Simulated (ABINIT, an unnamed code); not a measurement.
# Aluminum (Fm-3m): electron-phonon coupling, part 3 of 6

Wanted: the coupling constant λ of Aluminum (Fm-3m) at ambient pressure.

ABINIT 10.8.3; DFT PBE, scalar-relativistic, plane waves, PseudoDojo norm-conserving pseudopotentials.

So far. Step 3 (Relaxing the cell and atoms): The volume changes by -0.8 % in this run and stands -0.8 % from the first cell. The relaxed cell has a = 4.039 Å (conventional setting).

## (7) Interpolated phonon bands

anaddb transforms the dynamical matrices to force constants and back along the path; points of the mesh come back as solved, but for the sum rule and, in polar crystals, the LO-TO term at Γ; the rest is interpolation.

anaddb.abi reads:

```
ddb_filepath "all_DDB"
output_file "anaddb.abo"
outdata_prefix "anaddb"
ifcflag 1
ngqpt 6 6 6
nqshft 1
q1shft 0.0 0.0 0.0
asr 1
chneut 0
dipdip 0
dipquad 0
quadquad 0
enunit 0
eivec 0
nph1l 62
qph1l 
    0.0 0.0 0.0 1.0
    0.05 0.0 0.05 1.0
    0.1 0.0 0.1 1.0
    0.15 0.0 0.15 1.0
    0.2 0.0 0.2 1.0
    0.25 0.0 0.25 1.0
    0.3 0.0 0.3 1.0
    0.35 0.0 0.35 1.0
    0.4 0.0 0.4 1.0
    0.45 0.0 0.45 1.0
    0.5 0.0 0.5 1.0
    0.5125 0.025 0.5125 1.0
    0.525 0.05 0.525 1.0
    0.5375 0.075 0.5375 1.0
    0.55 0.1 0.55 1.0
    0.5625 0.125 0.5625 1.0
    0.575 0.15 0.575 1.0
    0.5875 0.175 0.5875 1.0
    0.6 0.2 0.6 1.0
    0.6125 0.225 0.6125 1.0
    0.625 0.25 0.625 1.0
    0.375 0.375 0.75 1.0
    0.3375 0.3375 0.675 1.0
    0.3 0.3 0.6 1.0
    0.2625 0.2625 0.525 1.0
    0.225 0.225 0.45 1.0
    0.1875 0.1875 0.375 1.0
    0.15 0.15 0.3 1.0
    0.1125 0.1125 0.225 1.0
    0.075 0.075 0.15 1.0
    0.0375 0.0375 0.075 1.0
    0.0 0.0 0.0 1.0
    0.05 0.05 0.05 1.0
    0.1 0.1 0.1 1.0
    0.15 0.15 0.15 1.0
    0.2 0.2 0.2 1.0
    0.25 0.25 0.25 1.0
    0.3 0.3 0.3 1.0
    0.35 0.35 0.35 1.0
    0.4 0.4 0.4 1.0
    0.45 0.45 0.45 1.0
    0.5 0.5 0.5 1.0
    0.5 0.475 0.525 1.0
    0.5 0.45 0.55 1.0
    0.5 0.425 0.575 1.0
    0.5 0.4 0.6 1.0
    0.5 0.375 0.625 1.0
    0.5 0.35 0.65 1.0
    0.5 0.325 0.675 1.0
    0.5 0.3 0.7 1.0
    0.5 0.275 0.725 1.0
    0.5 0.25 0.75 1.0
    0.5 0.225 0.725 1.0
    0.5 0.2 0.7 1.0
    0.5 0.175 0.675 1.0
    0.5 0.15 0.65 1.0
    0.5 0.125 0.625 1.0
    0.5 0.1 0.6 1.0
    0.5 0.075 0.575 1.0
    0.5 0.05 0.55 1.0
    0.5 0.025 0.525 1.0
    0.5 0.0 0.5 1.0
```

mrgddb.in reads:

```
all_DDB
merged
16
dfpt_gammao_DDB
dfpt_qo_DS1_DDB
dfpt_qo_DS2_DDB
dfpt_qo_DS3_DDB
dfpt_qo_DS4_DDB
dfpt_qo_DS5_DDB
dfpt_qo_DS6_DDB
dfpt_qo_DS7_DDB
dfpt_qo_DS8_DDB
dfpt_qo_DS9_DDB
dfpt_qo_DS10_DDB
dfpt_qo_DS11_DDB
dfpt_qo_DS12_DDB
dfpt_qo_DS13_DDB
dfpt_qo_DS14_DDB
dfpt_qo_DS15_DDB
```

Run with:

```
$ mrgddb < mrgddb.in > mrgddb.log
$ OMP_NUM_THREADS=1 anaddb anaddb.abi > anaddb.log
```

Numbers of over 12 decimals in the logs are rounded to 6 here.

anaddb.abo, the main output file:

```text
[banners, grids, parts of the stress and lines that vanish by symmetry left out]
-outvars_anaddb: echo values of input variables ----------------------

 Flags :
[...]
Phonon wavevector (reduced coordinates) :  0.00000  0.00000  0.00000
 Phonon energies in Hartree :
[...]
Phonon frequencies in cm-1    :
-  0.000000E+00  0.000000E+00  0.000000E+00
[...]
Phonon wavevector (reduced coordinates) :  0.05000  0.00000  0.05000
 Phonon energies in Hartree :
[...]
Phonon frequencies in cm-1    :
-  3.086352E+01  3.086352E+01  5.706820E+01
[...]
Phonon wavevector (reduced coordinates) :  0.10000  0.00000  0.10000
 Phonon energies in Hartree :
[...]
Phonon frequencies in cm-1    :
-  5.915098E+01  5.915098E+01  1.105656E+02
[...]
Phonon wavevector (reduced coordinates) :  0.15000  0.00000  0.15000
 Phonon energies in Hartree :
[...]
Phonon frequencies in cm-1    :
-  8.609425E+01  8.609425E+01  1.575178E+02
[...]
Phonon wavevector (reduced coordinates) :  0.20000  0.00000  0.20000
 Phonon energies in Hartree :
[...]
Phonon frequencies in cm-1    :
-  1.123635E+02  1.123635E+02  1.952949E+02
  Phonon wavevector (reduced coordinates) :  0.25000  0.00000  0.25000
 Phonon energies in Hartree :
[...]
Phonon frequencies in cm-1    :
-  1.348385E+02  1.348385E+02  2.234749E+02
  Phonon wavevector (reduced coordinates) :  0.30000  0.00000  0.30000
 Phonon energies in Hartree :
[...]
Phonon frequencies in cm-1    :
-  1.518766E+02  1.518766E+02  2.469179E+02
  Phonon wavevector (reduced coordinates) :  0.35000  0.00000  0.35000
 Phonon energies in Hartree :
[...]
Phonon frequencies in cm-1    :
-  1.663967E+02  1.663967E+02  2.725818E+02
  Phonon wavevector (reduced coordinates) :  0.40000  0.00000  0.40000
 Phonon energies in Hartree :
[...]
Phonon frequencies in cm-1    :
-  1.805825E+02  1.805825E+02  3.006053E+02
  Phonon wavevector (reduced coordinates) :  0.45000  0.00000  0.45000
 Phonon energies in Hartree :
[...]
Phonon frequencies in cm-1    :
-  1.918137E+02  1.918137E+02  3.230526E+02
  Phonon wavevector (reduced coordinates) :  0.50000  0.00000  0.50000
 Phonon energies in Hartree :
[...]
Phonon frequencies in cm-1    :
-  1.960901E+02  1.960901E+02  3.315921E+02
  Phonon wavevector (reduced coordinates) :  0.51250  0.02500  0.51250
 Phonon energies in Hartree :
[...]
Phonon frequencies in cm-1    :
-  1.960745E+02  1.970860E+02  3.309174E+02
  Phonon wavevector (reduced coordinates) :  0.52500  0.05000  0.52500
 Phonon energies in Hartree :
[...]
Phonon frequencies in cm-1    :
-  1.960123E+02  1.999975E+02  3.289458E+02
  Phonon wavevector (reduced coordinates) :  0.53750  0.07500  0.53750
 Phonon energies in Hartree :
[...]
Phonon frequencies in cm-1    :
-  1.958614E+02  2.046117E+02  3.258276E+02
[...]
Phonon wavevector (reduced coordinates) :  0.50000  0.17500  0.67500
 Phonon energies in Hartree :
[...]
Phonon frequencies in cm-1    :
-  2.138659E+02  2.383494E+02  2.840318E+02
  Phonon wavevector (reduced coordinates) :  0.50000  0.15000  0.65000
 Phonon energies in Hartree :
[...]
Phonon frequencies in cm-1    :
-  2.114790E+02  2.296262E+02  2.930599E+02
  Phonon wavevector (reduced coordinates) :  0.50000  0.12500  0.62500
 Phonon energies in Hartree :
[...]
Phonon frequencies in cm-1    :
-  2.086276E+02  2.209711E+02  3.025645E+02
  Phonon wavevector (reduced coordinates) :  0.50000  0.10000  0.60000
 Phonon energies in Hartree :
[...]
Phonon frequencies in cm-1    :
-  2.054161E+02  2.129186E+02  3.118114E+02
  Phonon wavevector (reduced coordinates) :  0.50000  0.07500  0.57500
 Phonon energies in Hartree :
[...]
Phonon frequencies in cm-1    :
-  2.020775E+02  2.059872E+02  3.199579E+02
  Phonon wavevector (reduced coordinates) :  0.50000  0.05000  0.55000
 Phonon energies in Hartree :
[...]
Phonon frequencies in cm-1    :
-  1.990425E+02  2.006377E+02  3.262705E+02
  Phonon wavevector (reduced coordinates) :  0.50000  0.02500  0.52500
 Phonon energies in Hartree :
[...]
Phonon frequencies in cm-1    :
-  1.968790E+02  1.972509E+02  3.302406E+02
  Phonon wavevector (reduced coordinates) :  0.50000  0.00000  0.50000
 Phonon energies in Hartree :
[...]
Phonon frequencies in cm-1    :
-  1.960901E+02  1.960901E+02  3.315921E+02
-
```

Read from the output:

```yaml
lowest_frequency_on_the_path: 0 cm⁻¹
```

Anaddb. Phonon branches along the path, in cm⁻¹:

```
    point  branch 1  branch 2  branch 3
        Γ         0         0         0
        X       196       196       332
        U       188       258       292
jump to K       188       258       292
        Γ         0         0         0
        L       140       140       312
        W       217       262       262
        X       196       196       332
```

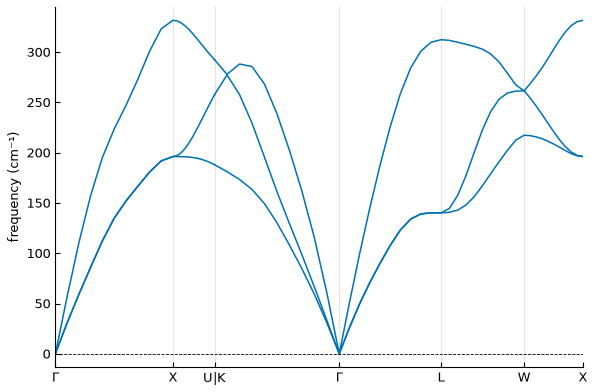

Phonon branches along the path.

All branches are real along the path.

## (8) Sums over the zone

Sums over the zone need many more wavevectors than were solved, so the interpolation is sampled on a dense mesh.

anaddb.abi reads:

```
ddb_filepath "all_DDB"
output_file "anaddb.abo"
outdata_prefix "anaddb"
ifcflag 1
ngqpt 6 6 6
nqshft 1
q1shft 0.0 0.0 0.0
asr 1
chneut 0
dipdip 0
dipquad 0
quadquad 0
prtdos 2
ng2qpt 19 19 19
dosdeltae 4.5563e-06
ntemper 11
temperinc 100.0
tempermin 0.0
```

Run with:

```
$ OMP_NUM_THREADS=1 anaddb anaddb.abi > anaddb.log
```

anaddb.abo, the main output file:

```text
-outvars_anaddb: echo values of input variables ----------------------

 Flags :
     ifcflag         1
 Miscellaneous information :
         asr         1
      chneut         0
 Interatomic Force Constants Inputs :
      dipdip         0
     dipquad         0
    quadquad         0
      ifcana         0
      ifcout         0
 Description of grid 1 :
        brav         1
       ngqpt         6         6         6
      nqshft         1
      q1shft
                     0.00000000E+00  0.00000000E+00  0.00000000E+00
 Phonon DOS information :
   dosdeltae  4.55630000E-06
    dossmear  4.55633525E-06
 Description of grid 2 (Fourier interp. or BZ sampling):
      ng2qpt        19        19        19
      ngrids         4
      q2shft         0.00000000E+00  0.00000000E+00  0.00000000E+00

================================================================================

 read the DDB information and perform some checks

  ==== Info on the Cryst% object ====
 Real(R)+Recip(G) space primitive vectors, cartesian coordinates (Bohr,Bohr^-1):
 R(1)=  0.0000000  3.8160460  3.8160460  G(1)= -0.1310257  0.1310257  0.1310257
 R(2)=  3.8160460  0.0000000  3.8160460  G(2)=  0.1310257 -0.1310257  0.1310257
 R(3)=  3.8160460  3.8160460  0.0000000  G(3)=  0.1310257  0.1310257 -0.1310257
 Unit cell volume ucvol=  1.1114011E+02 bohr^3
 Angles (23,13,12)=  6.00000000E+01  6.00000000E+01  6.00000000E+01 degrees
 Time-reversal symmetry is present
 Reduced atomic positions [iatom, xred, symbol]:
    1)    0.0000000  0.0000000  0.0000000  Al

 DDB file with 16 blocks has been read.

================================================================================

 Calculation of the interatomic forces

       Homogeneous q point set in the B.Z.
 Grid q points  :      216
 greater than 80, so only write 20 of them
  1)   0.00000000E+00  0.00000000E+00  0.00000000E+00
  2)   1.66666667E-01  0.00000000E+00  0.00000000E+00
  3)   3.33333333E-01  0.00000000E+00  0.00000000E+00
  4)   5.00000000E-01  0.00000000E+00  0.00000000E+00
  5)  -3.33333333E-01  0.00000000E+00  0.00000000E+00
  6)  -1.66666667E-01  0.00000000E+00  0.00000000E+00
  7)   0.00000000E+00  1.66666667E-01  0.00000000E+00
  8)   1.66666667E-01  1.66666667E-01  0.00000000E+00
  9)   3.33333333E-01  1.66666667E-01  0.00000000E+00
 10)   5.00000000E-01  1.66666667E-01  0.00000000E+00
 11)  -3.33333333E-01  1.66666667E-01  0.00000000E+00
 12)  -1.66666667E-01  1.66666667E-01  0.00000000E+00
 13)   0.00000000E+00  3.33333333E-01  0.00000000E+00
 14)   1.66666667E-01  3.33333333E-01  0.00000000E+00
 15)   3.33333333E-01  3.33333333E-01  0.00000000E+00
 16)   5.00000000E-01  3.33333333E-01  0.00000000E+00
 17)  -3.33333333E-01  3.33333333E-01  0.00000000E+00
 18)  -1.66666667E-01  3.33333333E-01  0.00000000E+00
 19)   0.00000000E+00  5.00000000E-01  0.00000000E+00
 20)   1.66666667E-01  5.00000000E-01  0.00000000E+00

 The interatomic forces have been obtained

================================================================================

 Calculation of phonon density of states

 Average speed of sound partial sums:     0.2002003161E-02 (at units)
-                                   =           4.3798 [km/s]

 Debye frequency from partial sums:     0.1623023545E-02 (Ha)
-                                 =     0.1067898192E+02 (THz)
-Debye temperature from partial sums:     0.5125103000E+03 (K)

 Average speed of sound:     0.2220440784E-02 (at units)
-                      =           4.8576 [km/s]

 Debye frequency from DOS:     0.1800110880E-02 (Ha)
-                        =     0.1184416061E+02 (THz)
-Debye temperature from DOS:     0.5684300577E+03 (K)

-
```

This step gave:

* share of modes beyond 3i cm⁻¹ on the dense interpolated mesh: 0
* zero-point energy per atom: 38.9 meV
* heat capacity at 300 K: 22.82 J/(mol atoms K)
* vibrational entropy at 300 K: 27.27 J/(mol atoms K)

The phonon density of states has structure finer than the step of the table below, so its rows give means over 25 cm⁻¹, whole bins alone (the curve runs from -30 to 362 cm⁻¹). Peaks (cm⁻¹: height): 196.0: 0.0209, 296.0: 0.0391.

Tetrahedra. Table of phonon density of states by wavenumber; means over each step:

```csv
wavenumber (cm⁻¹),phonon density of states (1/cm⁻¹/cell)
0,2.3e-6
25,1.2e-4
50,6.6e-4
75,0.00177
100,0.00360
125,0.00694
150,0.0177
175,0.0196
200,0.0167
225,0.0100
250,0.0106
275,0.00941
300,0.0220
325,8.2e-4
```

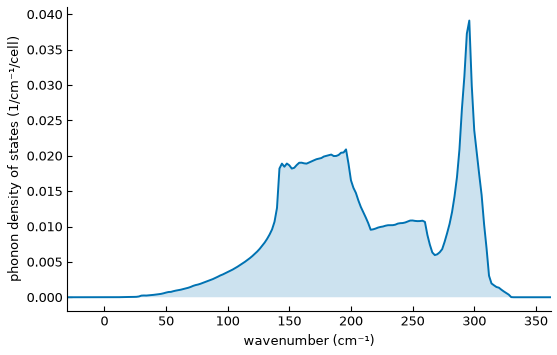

Phonon density of states against wavenumber.

Harmonic thermodynamic functions per atom, summed over the density of states scaled to three modes an atom; melting is ignored. Thermodynamic functions:

```
T (K)  F_vib (meV/atom)  S (J/mol-atom/K)  C_V (J/mol-atom/K)
    0              38.9                 0                   0
   50             38.75             1.191               3.662
  100             36.84             6.634               12.67
  200             23.62             18.43               20.53
  300             -0.29             27.27               22.82
  400            -32.17             33.97               23.71
  500            -70.23             39.31               24.14
  600            -113.3             43.73               24.38
  700            -160.7             47.51               24.53
  800            -211.6             50.79               24.63
  900            -265.8             53.69               24.69
 1000            -322.8              56.3               24.74
```

At 300 K the heat capacity has reached 91 % of the Dulong-Petit value.

## (9) Levels on a dense mesh

The coupling is a sum over pairs of states at the Fermi level and needs a much denser mesh than the density does.

nscf.abi reads:

```
# bands on a dense mesh
iscf -2
getden_filepath "gso_DEN"
tolwfr 1.0d-16
nbdbuf 2
prtwf 1

# basis, mesh and filling
ecut 16.0
ngkpt 24 24 24
nshiftk 1
shiftk 0.0 0.0 0.0
istwfk *1
occopt 7
tsmear 0.01
nband 6
nstep 100
diemac 1000000.0
prtebands 0
prtgsr 0

# cell and atoms
acell 5.396704028 5.396704028 5.396704028
rprim 
    0.0 0.7071067812 0.7071067812
    0.7071067812 0.0 0.7071067812
    0.7071067812 0.7071067812 0.0
ntypat 1
znucl 13
natom 1
typat 1
xred 
    0.0 0.0 0.0
pp_dirpath "./pseudo"
pseudos "Al.upf"
```

Run with:

```
$ OMP_NUM_THREADS=1 mpirun -n 4 abinit nscf.abi > nscf.log
```

nscf.abo, the main output file:

```text
[banners, grids, parts of the stress and lines that vanish by symmetry left out]
- input  file    -> nscf.abi
- output file    -> nscf.abo
- root for input  files -> nscfi
[...]
Symmetries : space group Fm -3 m (#225); Bravais cF (face-center cubic)
[...]
mpw =         348          nfft =        8000          nkpt =         413
[...]
== DATASET  1 ==================================================================
[...]
cutoff_energies: {ecut:  16.0, pawecutdg:  -1.0, }
[...]
-outvars: echo values of variables after computation
            acell      5.3967040280E+00  5.3967040280E+00  5.3967040280E+00 Bohr
================================================================================
```

(Part 3 of 6 ends here.)

[Host names and launcher messages were left out of these logs when they were recorded.]

[Logs are printed without paths, hosts, clocks, repeated set-up lines and the standing remarks that a program may print on its own settings, such as how far it seeks lower states.]

[Hosts, paths, dates, database ids (printed as entryN), source tags and the programs' standing remarks are cut or masked in the printed files.]
